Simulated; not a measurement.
**Knight shifts in Ga2Cu**

Aim: the contact shift that conduction electrons give to the nuclei of Ga2Cu, and how far it is converged.

Main program and level: unnamed code; DFT, PBE, plane-wave PAW, default files (PAW set soft_2), collinear spin, scalar-relativistic.

## 1. Starting point

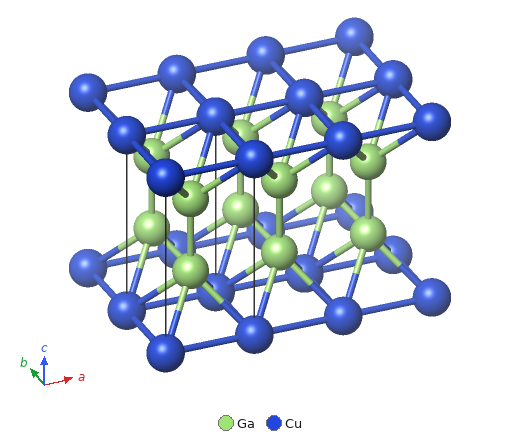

The cell as given, from a free direction (gallium green, copper blue). 3×2×1 cells are drawn. Some periodic images of atoms are drawn too.

The cell is an entry of the Crystallography Open Database; it need not be the form that is stable at ambient conditions.

## 2. Applying a field to the spins

A field acting on the spins alone polarises the electrons at the Fermi level, and through exchange the cores. The spin density that this leaves at a nucleus gives the contact field (2μ₀/3) μB ρ_s, and its ratio to B is the isotropic contact shift K; the spin-dipolar anisotropy is not included. The field, 300 T, is far above laboratory fields so that the moment stands clear of numerical noise; it splits the spins by 35 meV, against a smearing of 100 meV. The net moment comes from states near the Fermi level, so the mesh must be dense.

input.yaml reads:

```yaml
crystal:
  lattice:
    - [2.83, 0.0, 0.0]
    - [0.0, 2.83, 0.0]
    - [0.0, 0.0, 5.839]
  atoms:
    - { symbol: Ga, position: [0.5, 0.5, 0.705] }
    - { symbol: Ga, position: [0.5, 0.5, 0.295] }
    - { symbol: Cu, position: [0.0, 0.0, 0.0] }
kpoints:
  mp_grid: { grid: [15, 15, 8] }
scf:
  lower_state_search: "off"
  occupations: { method: fermi_dirac, width: 0.1 }
  convergence: { dr2_threshold: 1.0e-10 }
hamiltonian:
  xc: pbe
output:
  efg:
    contact_densities: true
    quadrupole_moments_barn: { Ga: 0.107, Cu: -0.22 }
  forces: false
  dos: { de: 0.02 }
  write_density: true
  write_potential: true
  elf: true
  volumetric_format: npy
magnetization:
  spin_polarized: true
  magnetic_field: 300
```

Launch:

```bash
$ dft run input.yaml --threads 4 --pin off --max-ram 8192MiB --backend cpu --events-out ev --progress --plain --runs-dir out
```

Numbers of over 12 decimals in the logs are rounded to 6 here.

Output:

```text
[a pick of lines, long numbers rounded; other set-up, energy and force rows are left out]
Functional definition: PBE
Basis set: ecut = 420 eV, 927 PW (Γ)
Symmetry: 16 space group operations
k-points: 180 of 1800
SCF iter   1: F=—  HF=-14193.968802 eV  |F-HF|=—  |Δ(HF+E_count)|=         —  Δρ=1.35e-1 (↑1.32e-1 ↓1.35e-1)  dr2=2.77e1  dr2_m=8.47e-4  M=0.029 μB ∫|m|=0.029 μB  β_m=1.00  ethr=3.10e-3  ⟨swp⟩=4.6  Hψ=34553  notcnv=0
preconditioner: auto → Kerker (q_TF=auto, 2.711 Å⁻¹)  [metal: Δε(μ)=0.004 eV  Ē_g=13.785 eV  σ=0.100 eV  W_gap=0.01  n_scr=16 (ndim 8)  ℏωp=33.0 eV  f_vac=0.000  D(μ)=1.65/eV (n_scr^D=16)]
SCF iter   2: F=—  HF=-14192.334875 eV  |F-HF|=—  |Δ(HF+E_count)|=    1.63e0  Δρ=4.43e-2 (↑4.22e-2 ↓4.43e-2)  dr2=1.42e0  dr2_m=6.25e-4  M=0.015 μB ∫|m|=0.015 μB  β_m=0.30  ethr=3.10e-3  ⟨swp⟩=3.0  Hψ=26248  notcnv=0  defer=17
SCF iter   3: F=—  HF=-14190.367055 eV  |F-HF|=—  |Δ(HF+E_count)|=    1.97e0  Δρ=4.91e-2 (↑2.25e-2 ↓4.91e-2)  dr2=1.06e0  dr2_m=4.43e-1  M=1.473 μB ∫|m|=1.480 μB  ethr=3.10e-3  ⟨swp⟩=2.7  Hψ=22740  notcnv=0  defer=38
SCF iter   4: F=—  HF=-14191.380627 eV  |F-HF|=—  |Δ(HF+E_count)|=         —  Δρ=3.92e-2 (↑3.92e-2 ↓2.27e-2)  dr2=5.54e-1  dr2_m=3.32e-1  M=0.230 μB ∫|m|=0.253 μB  β_m=0.30  ethr=2.35e-3  ⟨swp⟩=1.2  Hψ=12638  notcnv=0  defer=25
SCF iter   5: F=—  HF=-14191.361820 eV  |F-HF|=—  |Δ(HF+E_count)|=   1.88e-2  Δρ=2.56e-2 (↑2.56e-2 ↓2.08e-2)  dr2=2.05e-1  dr2_m=1.89e-1  M=0.170 μB ∫|m|=0.188 μB  β_m=0.30  ethr=1.23e-3  ⟨swp⟩=1.7  Hψ=10300  notcnv=0  defer=53
SCF iter   6: F=—  HF=-14191.341224 eV  |F-HF|=—  |Δ(HF+E_count)|=   2.06e-2  Δρ=1.70e-2 (↑1.70e-2 ↓1.60e-2)  dr2=4.45e-2  dr2_m=1.06e-1  M=0.127 μB ∫|m|=0.141 μB  β_m=0.30  ethr=4.57e-4  ⟨swp⟩=2.0  Hψ=16138  notcnv=0  defer=37
SCF iter   7: F=—  HF=-14191.386046 eV  |F-HF|=—  |Δ(HF+E_count)|=   4.48e-2  Δρ=1.84e-2 (↑6.74e-3 ↓1.84e-2)  dr2=6.36e-2  dr2_m=6.04e-2  M=0.094 μB ∫|m|=0.105 μB  β_m=0.30  ethr=9.90e-5  ⟨swp⟩=2.2  Hψ=15426  notcnv=0  defer=37
SCF iter   8: F=—  HF=-14191.396207 eV  |F-HF|=—  |Δ(HF+E_count)|=   1.02e-2  Δρ=1.42e-2 (↑4.67e-3 ↓1.42e-2)  dr2=4.64e-2  dr2_m=3.26e-2  M=0.074 μB ∫|m|=0.082 μB  β_m=0.30  ethr=9.90e-5  ⟨swp⟩=1.0  Hψ=12216  notcnv=0  defer=37
SCF iter   9: F=—  HF=-14191.399696 eV  |F-HF|=—  |Δ(HF+E_count)|=   3.49e-3  Δρ=8.68e-3 (↑4.46e-3 ↓8.68e-3)  dr2=1.04e-2  dr2_m=1.75e-2  M=0.059 μB ∫|m|=0.066 μB  β_m=0.59  ethr=9.90e-5  ⟨swp⟩=1.1  Hψ=9711  notcnv=0  defer=37
SCF iter  10: F=—  HF=-14191.410604 eV  |F-HF|=—  |Δ(HF+E_count)|=         —  Δρ=5.76e-3 (↑5.76e-3 ↓5.42e-3)  dr2=3.97e-2  dr2_m=2.20e-5  M=0.013 μB ∫|m|=0.013 μB  β_m=0.59  ethr=2.31e-5  ⟨swp⟩=5.2  Hψ=32936  notcnv=0  defer=28
SCF iter  11: F=—  HF=-14191.418749 eV  |F-HF|=—  |Δ(HF+E_count)|=   8.15e-3  Δρ=8.36e-3 (↑8.12e-3 ↓8.36e-3)  dr2=7.66e-2  dr2_m=9.17e-6  M=0.015 μB ∫|m|=0.015 μB  β_m=0.27  ethr=2.31e-5  ⟨swp⟩=2.0  Hψ=22286  notcnv=0  defer=38
SCF iter  12: F=—  HF=-14191.404646 eV  |F-HF|=—  |Δ(HF+E_count)|=   1.41e-2  Δρ=2.97e-3 (↑2.76e-3 ↓2.97e-3)  dr2=8.59e-3  dr2_m=7.21e-6  M=0.015 μB ∫|m|=0.015 μB  β_m=0.70  ethr=2.31e-5  ⟨swp⟩=2.0  Hψ=18828  notcnv=0  defer=38
SCF iter  13: F=—  HF=-14191.402983 eV  |F-HF|=—  |Δ(HF+E_count)|=   1.66e-3  Δρ=6.05e-4 (↑5.95e-4 ↓6.05e-4)  dr2=4.71e-4  dr2_m=3.00e-8  M=0.016 μB ∫|m|=0.016 μB  β_m=0.85  ethr=1.91e-5  ⟨swp⟩=2.0  Hψ=12213  notcnv=0  defer=38
SCF iter  14: F=—  HF=-14191.402947 eV  |F-HF|=—  |Δ(HF+E_count)|=   3.67e-5  Δρ=3.15e-4 (↑3.11e-4 ↓3.15e-4)  dr2=1.39e-4  dr2_m=4.04e-9  M=0.016 μB ∫|m|=0.016 μB  β_m=0.87  ethr=1.05e-6  ⟨swp⟩=1.0  Hψ=9807  notcnv=0  defer=38
SCF iter  15: F=—  HF=-14191.402924 eV  |F-HF|=—  |Δ(HF+E_count)|=   2.28e-5  Δρ=1.89e-5 (↑1.89e-5 ↓1.88e-5)  dr2=4.82e-7  dr2_m=6.73e-9  M=0.016 μB ∫|m|=0.016 μB  β_m=0.79  ethr=3.09e-7  ⟨swp⟩=2.0  Hψ=11620  notcnv=0  defer=38
SCF iter  16: F=—  HF=-14191.402922 eV  |F-HF|=—  |Δ(HF+E_count)|=   2.43e-6  Δρ=9.41e-6 (↑9.41e-6 ↓7.94e-6)  dr2=1.96e-7  dr2_m=1.73e-9  M=0.016 μB ∫|m|=0.016 μB  β_m=0.73  ethr=1.07e-9  ⟨swp⟩=2.0  Hψ=16249  notcnv=0  defer=38
SCF iter  17: F=—  HF=-14191.402921 eV  |F-HF|=—  |Δ(HF+E_count)|=   5.58e-8  Δρ=4.32e-6 (↑3.71e-6 ↓4.32e-6)  dr2=6.92e-8  dr2_m=5.86e-10  M=0.016 μB ∫|m|=0.016 μB  β_m=0.87  ethr=4.35e-10  ⟨swp⟩=2.0  Hψ=13633  notcnv=0  defer=38
SCF iter  18: F=—  HF=-14191.402921 eV  |F-HF|=—  |Δ(HF+E_count)|=   1.21e-8  Δρ=1.65e-6 (↑1.31e-6 ↓1.65e-6)  dr2=8.69e-9  dr2_m=2.73e-11  M=0.016 μB ∫|m|=0.016 μB  β_m=0.93  ethr=1.54e-10  ⟨swp⟩=2.2  Hψ=15623  notcnv=0  defer=38
SCF iter  19: F=—  HF=-14191.402921 eV  |F-HF|=—  |Δ(HF+E_count)|=   1.56e-9  Δρ=2.74e-7 (↑2.51e-7 ↓2.74e-7)  dr2=3.30e-10  dr2_m=1.64e-13  M=0.016 μB ∫|m|=0.016 μB  β_m=0.97  ethr=1.93e-11  ⟨swp⟩=2.5  Hψ=14422  notcnv=0  defer=38
SCF iter  20: F=-14191.402921 eV  HF=-14191.402921 eV  |F-HF|=1.82e-12  |Δ(HF+E_count)|=  2.18e-11  Δρ=4.79e-8 (↑4.79e-8 ↓4.55e-8)  dr2=5.10e-12  dr2_m=1.32e-14  M=0.016 μB ∫|m|=0.016 μB  ethr=1.00e-12  ⟨swp⟩=3.0  Hψ=21418  notcnv=0
SCF converged after 20 iterations
Magnetization: 0.0157 μB (22.5079 up, 22.4921 down)
Absolute magnetization: 0.0157 μB (∫|ρ↑−ρ↓|, with the PAW one-centre terms)
Per-site moments (μB) at R_I (Å): [(0.00206102, 0.987521), (0.00206102, 0.987521), (0.00370021, 1.089146)]
Free energy (F): -14191.402921 eV
Fermi energy:    12.327408 eV
--- PAW observables at the nuclei: V_zz in 10²¹ V/m², potentials from the cell's mean, atoms counted from 1 ---
  atom   1  Ga V_zz =    -5.929524   η = 0.0000   by run symmetry: allowed   C_q = -15.3412 MHz
            electrostatic potential = -4135.138073 V   contact ρ = 187427.446232 e/Å³   contact ρ_s (e/Å³): all electrons +0.100384, valence +0.099934
  atom   2  Ga V_zz =    -5.929524   η = 0.0000   by run symmetry: allowed   C_q = -15.3412 MHz
            electrostatic potential = -4135.138073 V   contact ρ = 187427.446232 e/Å³   contact ρ_s (e/Å³): all electrons +0.100384, valence +0.099934
  atom   3  Cu V_zz =    +0.413049   η = 0.0000   by run symmetry: allowed   C_q = -2.1972 MHz
            electrostatic potential = -3758.444163 V   contact ρ = 147558.892363 e/Å³   contact ρ_s (e/Å³): all electrons +0.029821, valence +0.037306
--- Band table (eV; the first three rows and the last of 360) ---
  k-point 0 ↑: bands = ["-100.9444", "-58.3531", "-58.2869", "-58.2869", "-2.9919", "-2.9082", "-2.8510", "-2.6577", "-2.6577", "-2.5420", "-2.5158", "-2.4916", "-2.4514", "-2.4514", "0.9847", "4.8827", "6.1208", "8.2797", "9.0436", "9.0933", "9.0933", "9.4345", "18.5970", "18.8867", "18.8867", "21.1343", "22.7139"]
  k-point 1 ↑: bands = ["-100.9444", "-58.3531", "-58.2869", "-58.2869", "-2.9862", "-2.9073", "-2.8519", "-2.6567", "-2.6567", "-2.5464", "-2.5156", "-2.4919", "-2.4525", "-2.4525", "1.0538", "4.3141", "6.7482", "8.2797", "9.0922", "9.0922", "9.1064", "9.4345", "17.4467", "18.9741", "18.9741", "22.3520", "22.4955"]
  k-point 2 ↑: bands = ["-100.9444", "-58.3531", "-58.2869", "-58.2869", "-2.9718", "-2.9051", "-2.8541", "-2.6541", "-2.6541", "-2.5576", "-2.5149", "-2.4925", "-2.4551", "-2.4551", "1.2614", "3.4834", "7.6409", "8.2798", "9.0895", "9.0895", "9.3924", "9.4346", "15.6914", "19.2337", "19.2337", "21.7250", "21.7250"]
  k-point 179 ↓: bands = ["-100.9043", "-58.3122", "-58.2637", "-58.2637", "-2.7821", "-2.7777", "-2.7692", "-2.7684", "-2.7401", "-2.5378", "-2.5374", "-2.3680", "-2.3501", "-2.3005", "7.2676", "7.9796", "8.1119", "9.0799", "9.7273", "9.7615", "11.0678", "11.5652", "12.4378", "12.4464", "13.6526", "15.5770", "15.9061"]
```

Run time: 13 s. Hardware: 4 threads of Arm Neoverse V1, shared host; peak memory 0.64 GiB; 49 s of CPU time.

The moment is 0.0157 μB a cell, a spin susceptibility of 9.76 × 10⁻⁶ emu per mole of atoms. With 7.769 T for 1 e/Å³:

| site | nucleus | contact shift (ppm) | from valence states | rest (mostly cores) |
| --- | --- | --- | --- | --- |
| Ga | 71Ga | 2600 | 2590 | 12 |
| Cu | 63Cu | 772 | 966 | -194 |

The split depends on the files: semicore shells that they treat as valence count in the first part.

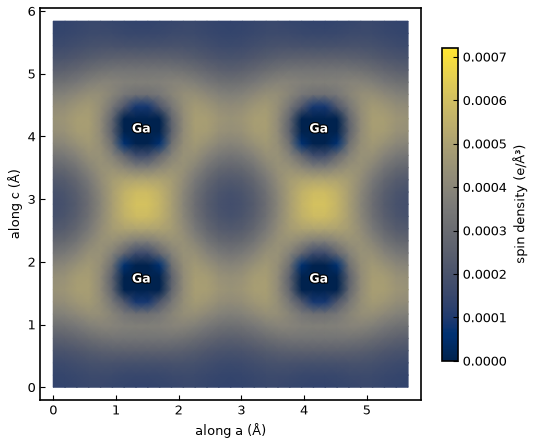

Spin density in the ac plane at fractional y = 0.500, with atoms of Ga within 0.2 Å of it.

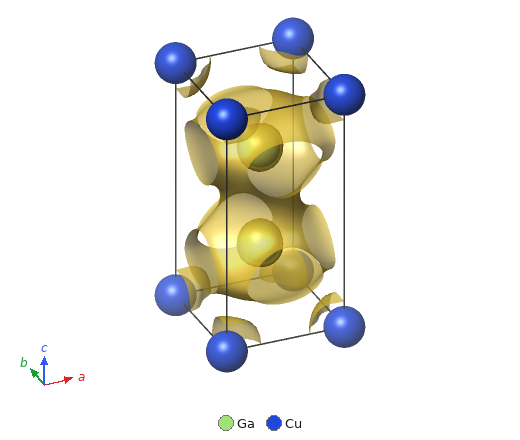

Surface of spin density = 2.9e-4 e/Å³, which holds about 70 % of the integral of its size.

## 3. Is the response linear?

The shift is a ratio that holds only while the moment grows in step with the field, so the field is doubled.

input.yaml: that of step 2 with these lines changed.

```diff
@@ -22,9 +22,4 @@
   forces: false
-  dos: { de: 0.02 }
-  write_density: true
-  write_potential: true
-  elf: true
-  volumetric_format: npy
 magnetization:
   spin_polarized: true
-  magnetic_field: 300
+  magnetic_field: 600
```

Output:

```text
[a pick of lines, long numbers rounded; other set-up, energy and force rows are left out]
[...]
Basis set: ecut = 420 eV, 927 PW (Γ)
[... 1 set-up line as in the run before ...]
k-points: 180 of 1800
[...]
SCF converged after 21 iterations
Magnetization: 0.0315 μB (22.5157 up, 22.4843 down)
Absolute magnetization: 0.0315 μB (∫|ρ↑−ρ↓|, with the PAW one-centre terms)
Per-site moments (μB) at R_I (Å): [(0.00412984, 0.987521), (0.00412984, 0.987521), (0.00741145, 1.089146)]
Free energy (F): -14191.403331 eV
Fermi energy:    12.327787 eV
[...]
atom   1  Ga V_zz =    -5.926878   η = 0.0000   by run symmetry: allowed   C_q = -15.3343 MHz
[...]
atom   2  Ga V_zz =    -5.926878   η = 0.0000   by run symmetry: allowed   C_q = -15.3343 MHz
[...]
atom   3  Cu V_zz =    +0.413687   η = 0.0000   by run symmetry: allowed   C_q = -2.2006 MHz
[...]
```

It took 12 s on 4 threads; peak memory 0.63 GiB; 47 s of CPU time.

The moment goes from 0.0157 to 0.0315 μB, a factor of 2.00, and the shift of Ga from 2600 to 2610 ppm. The response is linear on all sites, to 3 % of the larger of shift and valence part or 3 ppm; the largest move is +6 ppm, on Ga.

## 4. How settled the numbers are

Each row names what differs in the settings from the first run, the PAW files staying the same unless named (PBE, default files (PAW set soft_2), mesh 15×15×8, fermi dirac smearing of 0.1 eV, cutoff 420 eV, 300 T). Shifts in ppm; times on 4 threads of Arm Neoverse V1, shared host.

| run | time | χ_s (10⁻⁶ emu/mol) | Ga | Cu |
| --- | --- | --- | --- | --- |
| first run | 13 s | 9.76 | 2600 | 772 |
| LDA | 11 s | 9.61 | 2680 | 938 |
| fermi dirac 0.15 eV | 12 s | 10.4 | 2880 | 760 |
| cold 0.1 eV | 11 s | 9.52 | 2710 | 685 |

## 5. Outcome

- 71Ga contact shift: 2600 ppm
- 63Cu contact shift: 772 ppm
- spin susceptibility: 9.76 × 10⁻⁶ emu per mole of atoms

The spin part of the Knight shift is 2600 ppm on Ga and 772 ppm on Cu in the first run. For its size, with shifts under 60 ppm counted as 60, Cu moves most with the settings. Another form of smearing at the same width (cold) changes the shift of Cu by -11 %; it is narrower in effect than Fermi-Dirac smearing, so mesh noise enters. Widening the smearing to 0.15 eV changes the shift of Cu by -1.6 %. No row of the table has a finer mesh on this cell, so the value may still hold a sampling error. Another functional changes the shift of Cu by +21 % (LDA). Over the rows of this table on the first cell the shift spans 2600 to 2880 ppm on Ga and 685 to 938 ppm on Cu. 1 further run of this session (failed, refused or on trial settings) is not shown. The orbital shift is left out; on d- and f-block metals such as Cu it can be large.

[Logs are printed without paths, hosts, clocks, repeated set-up lines and the standing remarks that a program may print on its own settings, such as how far it seeks lower states.]

[Hosts, paths, dates, database ids (printed as entryN), source tags and the programs' standing remarks are cut or masked in the printed files.]
